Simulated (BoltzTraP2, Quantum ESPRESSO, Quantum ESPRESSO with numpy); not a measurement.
# Band extrema and thermoelectric coefficients of LaN, part 7 of 7

Aim: where do the bands of LaN have their extrema, how heavy are electrons and holes, and what Seebeck coefficient follows?

Quantum ESPRESSO 7.5; DFT LDA, scalar-relativistic, plane waves, GBRV ultrasoft pseudopotentials.

So far. Step 6 (Bands along a path): On this path the gap is indirect, 1.17 eV, with the valence top between M and Γ and the conduction bottom at Γ. The least direct gap is 1.43 eV. Step 9 (Effective masses): The refined gap is 1.165 eV, 11 meV under the value on the ground-state mesh, which misses an extremum. Spin–orbit coupling is left out, and with these heavy atoms it can move the edges and change the masses.

### 10. Boltzmann transport at constant relaxation time

Boltzmann transport with one relaxation time: doping only moves the chemical potential, and τ drops out of the Seebeck and Hall coefficients.

This step: DFT LDA, scalar-relativistic, plane waves, GBRV ultrasoft pseudopotentials (Quantum ESPRESSO with numpy post-processing).

This step gave:

```
hole density-of-states mass at 300 K     : 2 m_e, all valleys
electron density-of-states mass at 300 K : 0.662 m_e, all valleys; rough where light
gap used                                 : 1.165 eV
```

Rigid bands, constant relaxation time; rows that the mesh does not resolve are left out; y agrees with x. Transport, by row, the first 40 of 48 rows:

| T (K) | doping (cm^-3, + holes) | mu - E_VBM (eV) | S x (uV/K) | S z (uV/K) | sigma/tau x (1/(Ω m s)) | sigma/tau z (1/(Ω m s)) | kappa_e/tau x (W/(m K s)) | kappa_e/tau z (W/(m K s)) | S² sigma/tau x (W/(m K² s)) | S² sigma/tau z (W/(m K² s)) | R_H, B along z (cm³/C) | Lorenz number (1e-8 V²/K²) | conductivity mass (m_e) | minority/majority carriers | mean S with tau ~ 1/DOS (uV/K) |
| --- | --- | --- | --- | --- | --- | --- | --- | --- | --- | --- | --- | --- | --- | --- | --- |
| 300 | -1.00e21 | 1.642 | -23.2 | -30.4 | 4.60e19 | 1.62e19 | 3.42e14 | 1.28e14 | 2.47e10 | 1.50e10 | -0.00633 | 2.5 | 0.782 | 1.80e-29 | -2.5 |
| 300 | -3.00e20 | 1.396 | -43.3 | -49.7 | 1.68e19 | 4.94e18 | 1.18e14 | 3.51e13 | 3.15e10 | 1.22e10 | -0.0209 | 2.35 | 0.658 | 8.40e-25 | -23.5 |
| 300 | -1.00e20 | 1.276 | -86.4 | -91.7 | 6.19e18 | 1.66e18 | 4.02e13 | 1.11e13 | 4.62e10 | 1.39e10 | -0.0625 | 2.17 | 0.602 | 2.60e-22 | -56.7 |
| 300 | -3.00e19 | 1.205 | -161.2 | -165.3 | 1.94e18 | 5.00e17 | 1.14e13 | 3.06e12 | 5.04e10 | 1.37e10 | -0.208 | 1.97 | 0.58 | 1.30e-20 | -121.8 |
| 300 | -1.00e19 | 1.164 | -245.6 | -249.1 | 6.53e17 | 1.67e17 | 3.67e12 | 9.78e11 | 3.94e10 | 1.04e10 | -0.625 | 1.88 | 0.574 | 2.00e-19 | -200.6 |
| 300 | -3.00e18 | 1.129 | -345.5 | -348.7 | 1.97e17 | 5.02e16 | 1.08e12 | 2.88e11 | 2.35e10 | 6.10e9 | -2.09 | 1.85 | 0.572 | 2.60e-18 | -297.8 |
| 300 | -1.00e18 | 1.099 | -439 | -442.2 | 6.56e16 | 1.67e16 | 3.60e11 | 9.55e10 | 1.26e10 | 3.27e9 | -6.26 | 1.84 | 0.571 | 2.50e-17 | -390.5 |
| 300 | -1.00e17 | 1.039 | -636.9 | -640 | 6.56e15 | 1.67e15 | 3.59e10 | 9.53e9 | 2.66e9 | 6.86e8 | -62.6 | 1.83 | 0.571 | 2.50e-15 | -588 |
| 300 | 1.00e17 | 0.1697 | 812.9 | 805.1 | 4.17e15 | 2.24e15 | 2.38e10 | 1.14e10 | 2.75e9 | 1.46e9 | 54.5 | 1.86 | 0.799 | 2.50e-15 | 768.3 |
| 300 | 1.00e18 | 0.1101 | 614.6 | 606.7 | 4.17e16 | 2.24e16 | 2.38e11 | 1.14e11 | 1.57e10 | 8.26e9 | 5.45 | 1.86 | 0.799 | 2.50e-17 | 570 |
| 300 | 3.00e18 | 0.0815 | 520.1 | 512.2 | 1.25e17 | 6.74e16 | 7.13e11 | 3.43e11 | 3.38e10 | 1.77e10 | 1.82 | 1.86 | 0.799 | 2.80e-18 | 475.7 |
| 300 | 1.00e19 | 0.0497 | 416.9 | 408.8 | 4.17e17 | 2.25e17 | 2.38e12 | 1.14e12 | 7.25e10 | 3.75e10 | 0.545 | 1.86 | 0.798 | 2.40e-19 | 373.1 |
| 300 | 3.00e19 | 0.0194 | 323.9 | 315.2 | 1.25e18 | 6.74e17 | 7.20e12 | 3.46e12 | 1.32e11 | 6.70e10 | 0.182 | 1.87 | 0.797 | 2.50e-20 | 281.7 |
| 300 | 1.00e20 | -0.0182 | 225.3 | 214.9 | 4.22e18 | 2.25e18 | 2.46e13 | 1.19e13 | 2.14e11 | 1.04e11 | 0.0543 | 1.9 | 0.791 | 1.80e-21 | 187.5 |
| 300 | 3.00e20 | -0.0649 | 142.1 | 129.7 | 1.31e19 | 6.67e18 | 7.91e13 | 3.81e13 | 2.64e11 | 1.12e11 | 0.0178 | 1.99 | 0.773 | 9.60e-23 | 110.7 |
| 300 | 1.00e21 | -0.1556 | 68.4 | 60.4 | 4.54e19 | 2.03e19 | 3.00e14 | 1.35e14 | 2.13e11 | 7.41e10 | 0.0051 | 2.21 | 0.761 | 8.70e-25 | 39.7 |
| 600 | -1.00e21 | 1.628 | -50.7 | -81.8 | 4.54e19 | 1.72e19 | 6.86e14 | 3.31e14 | 1.17e11 | 1.15e11 | -0.00635 | 2.63 | 0.782 | 4.90e-15 | -2.7 |
| 600 | -3.00e20 | 1.385 | -85.1 | -97.6 | 1.64e19 | 4.94e18 | 2.15e14 | 7.07e13 | 1.18e11 | 4.71e10 | -0.0211 | 2.21 | 0.673 | 1.80e-12 | -49.9 |
| 600 | -1.00e20 | 1.256 | -150 | -160.7 | 5.94e18 | 1.65e18 | 7.00e13 | 2.13e13 | 1.34e11 | 4.27e10 | -0.0629 | 1.99 | 0.625 | 6.60e-11 | -108.3 |
| 600 | -3.00e19 | 1.165 | -240.9 | -250.5 | 1.84e18 | 4.98e17 | 2.04e13 | 6.07e12 | 1.07e11 | 3.12e10 | -0.209 | 1.87 | 0.607 | 1.30e-9 | -194.4 |
| 600 | -1.00e19 | 1.099 | -331.6 | -340.8 | 6.19e17 | 1.66e17 | 6.71e12 | 1.99e12 | 6.81e10 | 1.93e10 | -0.628 | 1.83 | 0.602 | 1.40e-8 | -283.2 |
| 600 | -3.00e18 | 1.034 | -434 | -443 | 1.86e17 | 4.98e16 | 2.00e12 | 5.92e11 | 3.51e10 | 9.78e9 | -2.09 | 1.81 | 0.6 | 1.60e-7 | -384.7 |
| 600 | -1.00e18 | 0.9759 | -528.2 | -537.2 | 6.22e16 | 1.66e16 | 6.67e11 | 1.97e11 | 1.74e10 | 4.79e9 | -6.28 | 1.81 | 0.599 | 1.50e-6 | -478.8 |
| 600 | -1.00e17 | 0.8565 | -726.2 | -735 | 6.22e15 | 1.66e15 | 6.88e10 | 2.07e10 | 3.28e9 | 8.98e8 | -62.7 | 1.87 | 0.599 | 1.50e-4 | -676.8 |
| 600 | 1.00e17 | 0.4009 | 897.9 | 883.6 | 4.32e15 | 2.12e15 | 5.01e10 | 2.16e10 | 3.48e9 | 1.65e9 | 52.3 | 1.89 | 0.786 | 1.50e-4 | 847.2 |
| 600 | 1.00e18 | 0.2818 | 700 | 685.4 | 4.32e16 | 2.11e16 | 4.70e11 | 2.07e11 | 2.12e10 | 9.93e9 | 5.24 | 1.78 | 0.786 | 1.50e-6 | 651.8 |
| 600 | 3.00e18 | 0.2248 | 605.4 | 590.8 | 1.30e17 | 6.34e16 | 1.41e12 | 6.22e11 | 4.75e10 | 2.21e10 | 1.75 | 1.78 | 0.786 | 1.70e-7 | 557.3 |
| 600 | 1.00e19 | 0.1621 | 501.8 | 487.2 | 4.32e17 | 2.11e17 | 4.70e12 | 2.08e12 | 1.09e11 | 5.02e10 | 0.523 | 1.78 | 0.786 | 1.50e-8 | 453.8 |
| 600 | 3.00e19 | 0.1039 | 407.5 | 393 | 1.30e18 | 6.33e17 | 1.42e13 | 6.25e12 | 2.15e11 | 9.77e10 | 0.174 | 1.78 | 0.786 | 1.60e-9 | 359.7 |
| 600 | 1.00e20 | 0.037 | 305.3 | 290.7 | 4.34e18 | 2.10e18 | 4.78e13 | 2.10e13 | 4.04e11 | 1.77e11 | 0.0521 | 1.8 | 0.785 | 1.30e-10 | 258.1 |
| 600 | 3.00e20 | -0.0331 | 214.7 | 200.5 | 1.31e19 | 6.16e18 | 1.48e14 | 6.47e13 | 6.04e11 | 2.48e11 | 0.0172 | 1.86 | 0.784 | 1.10e-11 | 168.4 |
| 600 | 1.00e21 | -0.1387 | 125.8 | 114 | 4.32e19 | 1.90e19 | 5.34e14 | 2.21e14 | 6.84e11 | 2.46e11 | 0.00496 | 2.04 | 0.802 | 4.40e-13 | 77.9 |
| 900 | -1.00e21 | 1.603 | -76.8 | -135.5 | 4.38e19 | 1.86e19 | 9.43e14 | 5.83e14 | 2.58e11 | 3.41e11 | -0.00646 | 2.58 | 0.796 | 4.90e-10 | -11 |
| 900 | -3.00e20 | 1.365 | -123.9 | -153 | 1.57e19 | 5.03e18 | 3.04e14 | 1.35e14 | 2.42e11 | 1.18e11 | -0.0213 | 2.26 | 0.695 | 3.50e-8 | -74.6 |
| 900 | -1.00e20 | 1.221 | -197.6 | -220 | 5.64e18 | 1.66e18 | 9.89e13 | 3.92e13 | 2.20e11 | 8.05e10 | -0.0635 | 2.04 | 0.654 | 6.80e-7 | -147.1 |
| 900 | -3.00e19 | 1.104 | -293.2 | -313.4 | 1.74e18 | 4.99e17 | 2.92e13 | 1.11e13 | 1.49e11 | 4.90e10 | -0.211 | 1.94 | 0.638 | 1.00e-5 | -241 |
| 900 | -1.00e19 | 1.012 | -385.3 | -404.9 | 5.84e17 | 1.66e17 | 9.76e12 | 3.69e12 | 8.67e10 | 2.73e10 | -0.633 | 1.93 | 0.634 | 9.90e-5 | -332.5 |
| 900 | -3.00e18 | 0.9167 | -486.9 | -505.4 | 1.76e17 | 5.00e16 | 3.28e12 | 1.26e12 | 4.17e10 | 1.28e10 | -2.1 | 2.16 | 0.632 | 0.0011 | -434.9 |
| 900 | -1.00e18 | 0.8315 | -569.4 | -581.4 | 5.96e16 | 1.70e16 | 2.13e12 | 8.87e11 | 1.93e10 | 5.75e9 | -6.15 | 4.2 | 0.627 | 0.01 | -526.8 |
| 900 | -1.00e17 | 0.6899 | -361.4 | -224.6 | 1.22e16 | 3.93e15 | 5.83e12 | 2.33e12 | 1.60e9 | 1.98e8 | -19.9 | 54.7 | - | 0.39 | -617 |

Mean of the diagonal. Table of Seebeck coefficient by p-type doping:

| p-type doping (cm^-3) | 300 K (μV/K) | 600 K (μV/K) | 900 K (μV/K) |
| --- | --- | --- | --- |
| 1.0e17 | 810 | 893 | 354 |
| 1.0e18 | 612 | 695 | 725 |
| 3.0e18 | 517 | 600 | 650 |
| 1.0e19 | 414 | 497 | 548 |
| 3.0e19 | 321 | 403 | 454 |
| 1.0e20 | 222 | 300 | 352 |
| 3.0e20 | 138 | 210 | 260 |
| 1.0e21 | 65.8 | 122 | 167 |

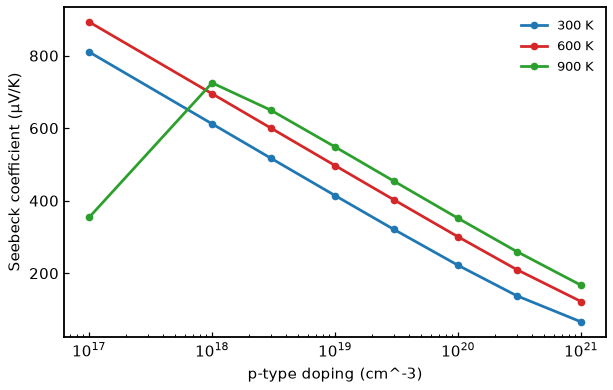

Seebeck coefficient against p-type doping.

The density of states has structure finer than the step of the table below, so its rows give means over 0.25 eV, whole bins alone (the curve runs from -1.5 to 2.66 eV). Peaks (eV: height): -1.440: 6.78, -1.260: 6.55, -0.700: 4.85, 2.420: 3.62.

Density of states against energy, zero at the valence-band maximum; means over each step:

| energy (eV) | density of states (states/eV/cell) |
| --- | --- |
| -1.25 | 5.23 |
| -1.00 | 3.45 |
| -0.75 | 3.32 |
| -0.50 | 2.11 |
| -0.25 | 1.03 |
| 0.00 | 0.185 |
| 0.25 | 0 |
| 0.50 | 0 |
| 0.75 | 0 |
| 1.00 | 0 |
| 1.25 | 0.0682 |
| 1.50 | 0.183 |
| 1.75 | 0.495 |
| 2.00 | 1.46 |
| 2.25 | 2.71 |
| 2.50 | 3.07 |

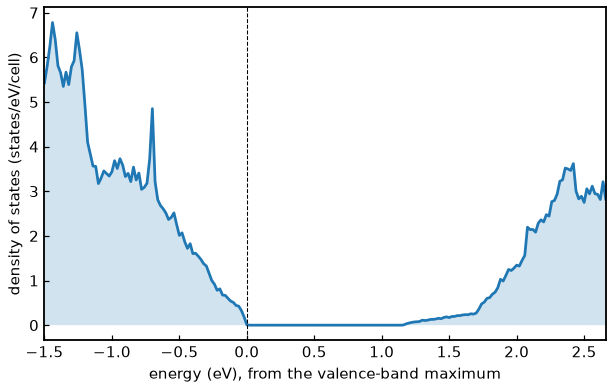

Density of states, plotted against energy.

The hot, lightly doped rows show conduction by both carriers. Its onset is set by the gap, which a semilocal level does not get right.

Settings: bands on 14×14×16 points, 2051 star functions (5 a point), sums on 77×77×96; no shift of the gap.

The thermal density-of-states mass of electrons, 0.66 mₑ, agrees with 0.64 mₑ from the curvature and the valley count.

### 11. The same bands in BoltzTraP2

BoltzTraP2 reads the same dense bands, as an independent check.

This step: DFT LDA, scalar-relativistic, plane waves, GBRV ultrasoft pseudopotentials; rigid bands, constant relaxation time (BoltzTraP2 26.3.1).

Run with:

```bash
btp2 -vv -n 4 interpolate -m 5 -e -0.1 -E 0.1 x.save
btp2 -vv -n 4 integrate interpolation.bt2 300:1000:300
```

Numbers of over 12 decimals in the logs are rounded to 6 here.

What it wrote:

```text
[... loader messages cut ...]
INFO    │ successfully loaded a Quantum ESPRESSO calculation
INFO    │ Fermi energy: 0.489163
INFO    │ Number of independent second-order linear response tensors: 2
INFO    │ Nvalence (before BANDANA) = 32
INFO    │ BANDANA output
INFO    │ 10 0.355238 0.429888 True
INFO    │ 11 0.364088 0.442953 True
INFO    │ 12 0.386734 0.444060 True
INFO    │ 13 0.396220 0.449987 True
INFO    │ 14 0.422250 0.479573 True
INFO    │ 15 0.430904 0.489163 True
INFO    │ 16 0.532262 0.614879 True
INFO    │ 17 0.557655 0.619877 True
INFO    │ 18 0.574034 0.627746 True
INFO    │ Nvalence (after BANDANA chops off low and high lying bands) = 12.0
INFO    │ there are 324 irreducible k points in the input
INFO    │ 1620 irreducible k points have been requested
INFO    │ 16 unique rotations
INFO    │ 25920 total k points in the sphere
INFO    │ 1935 irreducible k points have been generated
INFO    │ the interpolation took 0.367 s
INFO    │ about to save the results to <dir>
INFO    │ saving the results took 0.08 s
INFO    │ successfully loaded a BT2 calculation
INFO    │ Fermi energy: 0.489163
INFO    │ sucessfully loaded interpolation.bt2
INFO    │ rebuilding the bands took 0.311 s
INFO    │ computing the DOS took 0.274 s
INFO    │ smoothing the DOS took 0.000555 s
INFO    │ Temperatures: [300. 600. 900.]
INFO    │ Fermi level from DFT: 0.489163
INFO    │ Refined Fermi level: 0.510710
INFO    │ Intrinsic chemical potential for each T: [0.51070991 0.51070991 0.51070991]
INFO    │ Chemical potentials: [0.38099051 0.3814648  0.38193909 0.38241339 0.38288768 0.38336198
INFO    │  ...
INFO    │ computing the FD moments took 0.114 s
INFO    │ trace output file: interpolation.trace
INFO    │ conductivity/seebeck output file: interpolation.condtens
INFO    │ Hall coefficient output file: interpolation.halltens
INFO    │ JSON output file: interpolation.btj
```

Wall time 4.6 s (4 threads of Arm Neoverse V2, shared host); peak memory 0.32 GiB; 5.2 s of CPU time.

Resolved: 1.6 or more steps of the interpolation mesh to the thermal or Fermi wavevector, and some 400 points in the thermal shell; interpolated between the rows of .condtens and .halltens to the stated doping; y agrees with x. Transport, by row:

| T (K) | doping (cm^-3, + holes) | mu - E_VBM (eV) | S x (uV/K) | S z (uV/K) | sigma/tau x (1/(Ω m s)) | sigma/tau z (1/(Ω m s)) | kappa_e/tau x (W/(m K s)) | kappa_e/tau z (W/(m K s)) | R_H xyz, B along z (cm³/C) | resolved by the mesh |
| --- | --- | --- | --- | --- | --- | --- | --- | --- | --- | --- |
| 300 | -1.00e21 | 1.642 | -20.9 | -31.3 | 4.70e19 | 1.64e19 | 3.34e14 | 1.27e14 | -0.0062 | yes |
| 300 | -3.00e20 | 1.397 | -47.4 | -50.5 | 1.72e19 | 4.99e18 | 1.15e14 | 3.53e13 | -0.0204 | no |
| 300 | -1.00e20 | 1.277 | -88.8 | -94.7 | 6.07e18 | 1.64e18 | 4.10e13 | 1.11e13 | -0.0637 | no |
| 300 | -3.00e19 | 1.205 | -161.1 | -166.6 | 1.93e18 | 4.90e17 | 1.11e13 | 3.01e12 | -0.209 | no |
| 300 | -1.00e19 | 1.163 | -245.4 | -251 | 6.34e17 | 1.59e17 | 3.69e12 | 9.66e11 | -0.644 | no |
| 300 | -1.00e18 | 1.097 | -435.9 | -442.1 | 6.36e16 | 1.58e16 | 3.69e11 | 9.58e10 | -6.45 | no |
| 300 | 1.00e18 | 0.1104 | 614.4 | 607.7 | 4.20e16 | 2.22e16 | 2.36e11 | 1.14e11 | 5.45 | yes |
| 300 | 1.00e19 | 0.05 | 416.7 | 410 | 4.21e17 | 2.22e17 | 2.38e12 | 1.14e12 | 0.544 | yes |
| 300 | 3.00e19 | 0.0196 | 323.3 | 316.7 | 1.27e18 | 6.68e17 | 7.21e12 | 3.43e12 | 0.181 | yes |
| 300 | 1.00e20 | -0.0181 | 224.5 | 216.5 | 4.27e18 | 2.24e18 | 2.47e13 | 1.16e13 | 0.0538 | yes |
| 300 | 3.00e20 | -0.0647 | 141.5 | 129.6 | 1.32e19 | 6.68e18 | 7.84e13 | 3.75e13 | 0.0178 | no |
| 300 | 1.00e21 | -0.1556 | 69.7 | 61.1 | 4.49e19 | 2.02e19 | 3.04e14 | 1.36e14 | 0.00512 | no |
| 600 | -1.00e21 | 1.628 | -50.6 | -82.3 | 4.56e19 | 1.72e19 | 6.83e14 | 3.31e14 | -0.00633 | yes |
| 600 | -3.00e20 | 1.386 | -85.1 | -97.2 | 1.65e19 | 4.97e18 | 2.14e14 | 7.08e13 | -0.021 | yes |
| 600 | -1.00e20 | 1.256 | -150.7 | -161.7 | 5.92e18 | 1.66e18 | 7.02e13 | 2.12e13 | -0.063 | no |
| 600 | -3.00e19 | 1.165 | -241 | -252 | 1.83e18 | 4.93e17 | 2.05e13 | 6.04e12 | -0.211 | yes |
| 600 | -1.00e19 | 1.099 | -331.6 | -342.4 | 6.14e17 | 1.64e17 | 6.75e12 | 1.97e12 | -0.634 | yes |
| 600 | -1.00e18 | 0.9755 | -528 | -538.8 | 6.15e16 | 1.63e16 | 6.71e11 | 1.95e11 | -6.35 | yes |
| 600 | 1.00e18 | 0.2821 | 699.2 | 685.8 | 4.34e16 | 2.10e16 | 4.68e11 | 2.06e11 | 5.23 | yes |
| 600 | 1.00e19 | 0.1624 | 501.1 | 487.6 | 4.34e17 | 2.10e17 | 4.72e12 | 2.06e12 | 0.522 | yes |
| 600 | 3.00e19 | 0.1042 | 406.9 | 393.3 | 1.30e18 | 6.30e17 | 1.42e13 | 6.21e12 | 0.174 | yes |
| 600 | 1.00e20 | 0.0372 | 304.6 | 291 | 4.35e18 | 2.09e18 | 4.80e13 | 2.10e13 | 0.052 | yes |
| 600 | 3.00e20 | -0.0328 | 214.2 | 200.6 | 1.31e19 | 6.15e18 | 1.49e14 | 6.46e13 | 0.0172 | yes |
| 600 | 1.00e21 | -0.1385 | 126.1 | 114.4 | 4.32e19 | 1.89e19 | 5.34e14 | 2.21e14 | 0.00496 | yes |
| 900 | -1.00e21 | 1.603 | -76.8 | -135.7 | 4.38e19 | 1.86e19 | 9.42e14 | 5.83e14 | -0.00646 | yes |
| 900 | -3.00e20 | 1.365 | -123.9 | -152.8 | 1.58e19 | 5.05e18 | 3.04e14 | 1.35e14 | -0.0212 | yes |
| 900 | -1.00e20 | 1.221 | -198 | -220.4 | 5.63e18 | 1.67e18 | 9.88e13 | 3.91e13 | -0.0635 | yes |
| 900 | -3.00e19 | 1.105 | -293.5 | -314.3 | 1.73e18 | 4.98e17 | 2.92e13 | 1.11e13 | -0.212 | yes |
| 900 | -1.00e19 | 1.012 | -385.6 | -405.8 | 5.82e17 | 1.66e17 | 9.77e12 | 3.66e12 | -0.636 | yes |
| 900 | -1.00e18 | 0.8315 | -569.7 | -582.1 | 5.94e16 | 1.69e16 | 2.12e12 | 8.79e11 | -6.18 | yes |
| 900 | 1.00e18 | 0.4754 | 727.6 | 718.4 | 4.33e16 | 1.94e16 | 2.31e12 | 7.20e11 | 4.75 | yes |
| 900 | 1.00e19 | 0.2971 | 554.3 | 536.1 | 4.23e17 | 1.91e17 | 7.26e12 | 2.69e12 | 0.506 | yes |
| 900 | 3.00e19 | 0.2108 | 460.2 | 441.8 | 1.27e18 | 5.71e17 | 2.14e13 | 7.95e12 | 0.168 | yes |
| 900 | 1.00e20 | 0.1138 | 357.5 | 339.1 | 4.22e18 | 1.89e18 | 7.17e13 | 2.65e13 | 0.0504 | yes |
| 900 | 3.00e20 | 0.0185 | 265.9 | 247.3 | 1.26e19 | 5.55e18 | 2.18e14 | 7.97e13 | 0.0167 | yes |
| 900 | 1.00e21 | -0.1082 | 173.2 | 154 | 4.10e19 | 1.72e19 | 7.53e14 | 2.61e14 | 0.00487 | yes |

Where its mesh resolves the carriers it lies within 2 µV/K of the own sums, in the mean over directions.

### 12. Summary of results

| Property | Result |
| --- | --- |
| gap | 1.165 eV, indirect |
| valence-band maximum | Γ–M at 0.39 |
| conduction-band minimum | Γ |
| electron masses (mₑ) | 0.394, 0.394, 1.65 |
| hole masses (mₑ) | 0.466, 0.984, 1.09 |
| hole valleys | 4 |
| Seebeck coefficient at 300 K, n-type 1e19 cm⁻³ (x, y, z) | -246, -246, -249 µV/K |
| Seebeck coefficient at 300 K, p-type 1e19 cm⁻³ (x, y, z) | 417, 417, 409 µV/K |

What this shows: LaN has an indirect gap of 1.17 eV at this level, from Γ–M at 0.39 to Γ, with conductivity masses of 0.53 mₑ (from the curvature) for electrons and 0.74 mₑ for holes. The conduction valley is strongly anisotropic: its heaviest mass is 4.2 times its lightest. At 1e20 cm⁻³ and 300 K the power factor over τ is larger for holes, by a factor of 5.0; equal relaxation times are assumed, which favours heavy bands. At low doping and high temperature, carriers excited across this gap cut the Seebeck coefficient and raise the Lorenz number. BoltzTraP2 and the finer own interpolation differ by 0 µV/K in the median over 28 shared points, 1 at most. Between 1e17 and 1e18 cm⁻³ the Seebeck coefficient of holes falls by 198 µV/K, the (k/e) ln 10 = 198 µV/K a decade of a non-degenerate gas. Semilocal functionals usually give gaps that are too small, and light masses that are too light along with them. Spin–orbit coupling is left out, which can shift and split bands of the heavier elements.

[Launcher and loader lines and one remark on files are left out of these logs.]

[Logs are printed without paths, hosts, clocks, repeated set-up lines and the standing remarks that a program may print on its own settings, such as how far it seeks lower states.]

[Hosts, paths, dates, database ids (printed as entryN), source tags and the programs' standing remarks are cut or masked in the printed files.]
